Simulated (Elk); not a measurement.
# How NiS absorbs and reflects light, part 2 of 2

Aim: the dielectric function of NiS, and the optical constants that follow from it.

Elk 11.2.3 (patched build); DFT, LDA, all-electron APW+lo, Dirac cores, scalar-relativistic bands, independent-particle optical response without local fields.

So far. Step 2 (Ground state): There are states at the Fermi level within the smearing, so the occupations stay smeared and the carriers get a Drude term.

## 3. Independent particles (continued)

The Im ε has structure finer than the step of the table below, so its rows give means over 1 eV, whole bins alone (the curve runs from 0.3 to 15.0 eV). Peaks (eV: height): E ∥ x 5.1: 6.91, 8.6: 6.40; E ∥ z 4.6: 6.73, 8.2: 6.29.

Sum at mesh points, not converged in k. The Im ε by photon energy; means over each step:

```tsv
photon energy (eV)	E ∥ x	E ∥ z
1	59.0	44.0
2	15.8	11.2
3	6.66	7.26
4	5.19	4.99
5	6.57	5.78
6	5.86	3.90
7	4.48	4.16
8	5.76	5.66
9	5.87	5.20
10	4.37	4.19
11	4.13	3.70
12	3.03	2.93
13	1.97	2.12
14	1.61	1.66
```

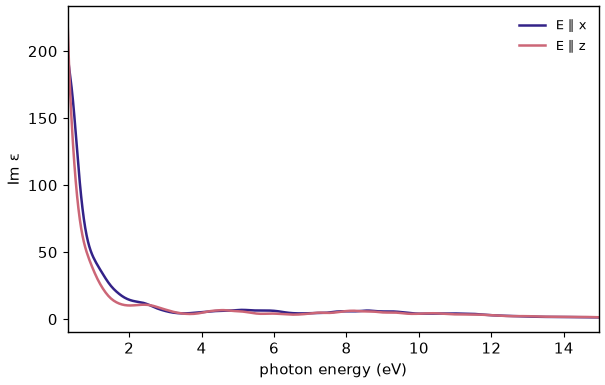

Im ε against photon energy.

Values under 1 per cm are given as 1; sum at mesh points, not converged in k. Absorption coefficient against photon energy:

```tsv
photon energy (eV)	E ∥ x (1/cm)	E ∥ z (1/cm)
1.01	6.2e5	6.2e5
1.99	7.3e5	5.7e5
3.00	7.4e5	7.3e5
4.01	5.5e5	5.0e5
4.99	8.1e5	8.5e5
6.00	1.1e6	7.9e5
7.01	9.2e5	7.8e5
7.99	1.3e6	1.2e6
9.00	1.6e6	1.5e6
10.01	1.7e6	1.5e6
10.99	1.9e6	1.7e6
12.00	2.1e6	1.9e6
13.01	1.9e6	1.8e6
13.99	1.8e6	1.7e6
```

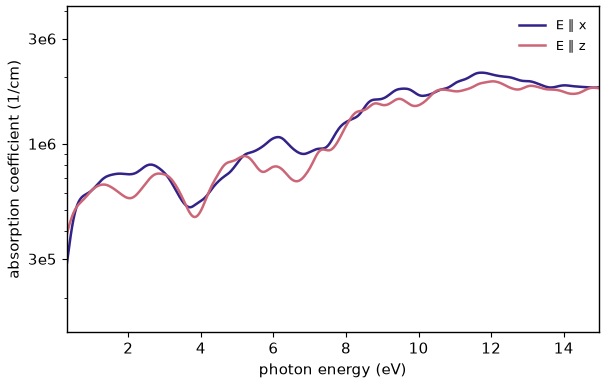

Absorption coefficient against photon energy.

The loss function −Im 1/ε at q → 0 has structure finer than the step of the table below, so its rows give means over 1 eV, whole bins alone (the curve runs from 0.3 to 15.0 eV). Peaks (eV: height): E ∥ x 3.5: 0.231, 6.6: 0.227; E ∥ z 3.6: 0.258, 6.3: 0.258, 14.4: 0.481.

Sum at mesh points, not converged in k. Table of loss function −Im 1/ε at q → 0 by energy loss; means over each step:

```tsv
energy loss (eV)	E ∥ x	E ∥ z
1	0.0171	0.0183
2	0.0493	0.0724
3	0.127	0.129
4	0.180	0.188
5	0.143	0.175
6	0.172	0.243
7	0.208	0.190
8	0.164	0.160
9	0.168	0.192
10	0.214	0.235
11	0.219	0.249
12	0.224	0.271
13	0.298	0.349
14	0.386	0.440
```

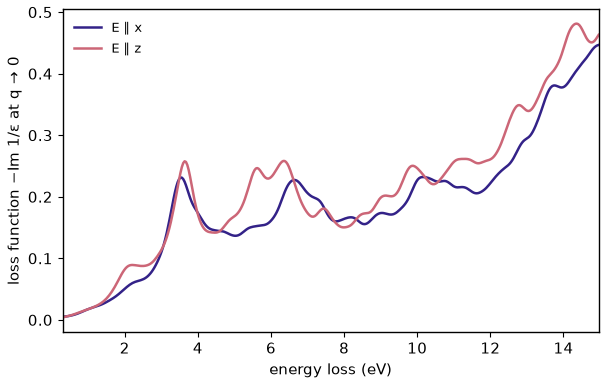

Loss function −Im 1/ε at q → 0, plotted against energy loss.

The reflectivity at normal incidence has structure finer than the step of the table below, so its rows give means over 1 eV, whole bins alone (the curve runs from 0.3 to 15.0 eV). Peaks (eV: height): E ∥ x 6.1: 33.9, 12.6: 46.4; E ∥ z 4.7: 33.0, 9.5: 34.5, 12.2: 41.0.

Sum at mesh points, not converged in k. Reflectivity at normal incidence against photon energy; means over each step:

```tsv
photon energy (eV)	E ∥ x (%)	E ∥ z (%)
1	75.4	77.4
2	63.7	56.7
3	50.8	47.2
4	27.0	26.4
5	30.9	32.1
6	32.5	23.2
7	24.7	21.1
8	29.0	28.2
9	35.5	33.1
10	36.2	31.7
11	37.0	34.9
12	45.0	39.0
13	45.3	38.2
14	41.7	36.7
```

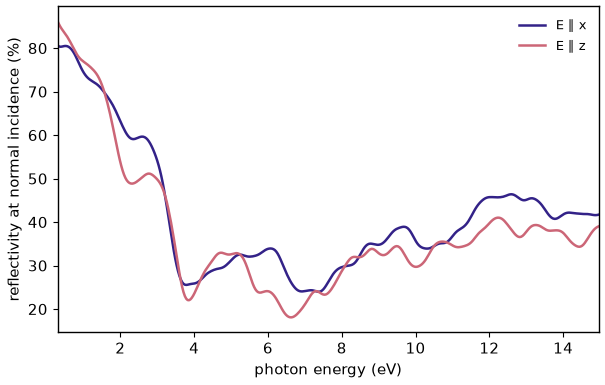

Reflectivity at normal incidence against photon energy.

From ε follow the optical constants at some laser and lamp lines:

```tsv
wavelength (nm)	n x	k x	R (%) x	1/α x	n z	k z	R (%) z	1/α z
800	2.52	4.606	70.0	14 nm	1.77	4.029	70.4	16 nm
532	1.94	3.217	59.1	13 nm	2.06	2.599	48.9	16 nm
450	1.45	2.838	58.8	13 nm	1.76	2.607	51.1	14 nm
405	1.23	2.311	52.3	14 nm	1.44	2.316	49.1	14 nm
365	1.30	1.688	36.1	17 nm	1.27	1.776	38.9	16 nm
308	1.91	1.358	25.9	18 nm	1.97	1.240	23.9	20 nm
193	1.53	1.522	29.8	10 nm	1.57	1.090	19.4	14 nm
```

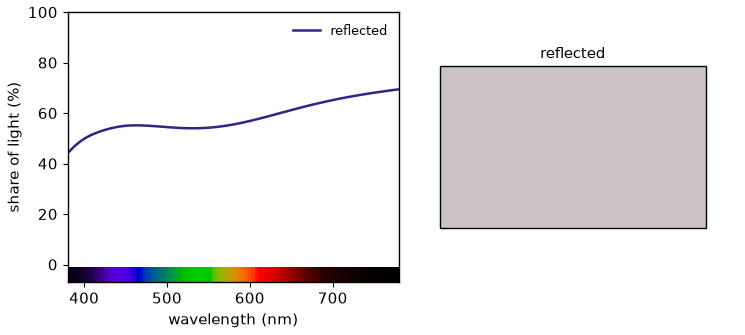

Light reflected across the visible range, with the colour that it makes of daylight (sRGB).

In reflection the computed colour is light grey: x = 0.319, y = 0.329, luminous reflectivity 55 %.

## 4. Outcome

```
Drude plasma energy, first axis : 3.84 eV
```

**Reading.** At this level (LDA, independent particles) NiS is a metal with a Drude plasma energy of 3.8 eV along x and 5.1 eV along z. The mesh is too coarse to trust the carriers' weight, the reflectivity or the colour to better than tens of per cent. Along x the bare Drude plasma energy is 3.8 eV; Re ε first rises through zero at 3.56 eV. Im ε is 4.3 there, so the loss peak at that energy is weak. In reflection the computed colour is light grey: x = 0.319, y = 0.329, luminous reflectivity 55 %. The carriers' damping of 0.3 eV is typed, not computed; at 0.8 eV the carriers give 11 % of Im ε along the first axis; the rest comes from the sum over bands, which at low energy also holds close bands and the noise of the mesh. The magnetic state comes from one start and need not be the lowest. The sum runs over mesh points 0.30 Å⁻¹ apart with no interpolation, so peaks are partly noise of the mesh, and the Drude plasma energy, a sum over the Fermi surface, isn't converged. Besides steps told in other documents, this task had 1 run with a known fault of program or setting; those not told in a step above aren't shown.

Wall times of the underlying runs (Elk, LDA, LAPW, NiS, 4 atoms, k-mesh 7×7×4), all on 2 threads of Intel Xeon Platinum 8488C (Sapphire Rapids), shared host:

| run | wall time |
| --- | --- |
| SCF | 3.1 min |
| independent-particle spectrum | 7.5 s |

Each time is that of one step. Some steps read the files of earlier runs, which need not all be listed here.

[Machine, clock and banner lines and Python warnings are left out of the logs.]

[Logs are printed without paths, hosts, clocks, repeated set-up lines and the standing remarks that a program may print on its own settings, such as how far it seeks lower states.]

[Hosts, paths, dates, database ids (printed as entryN), source tags and the programs' standing remarks are cut or masked in the printed files.]
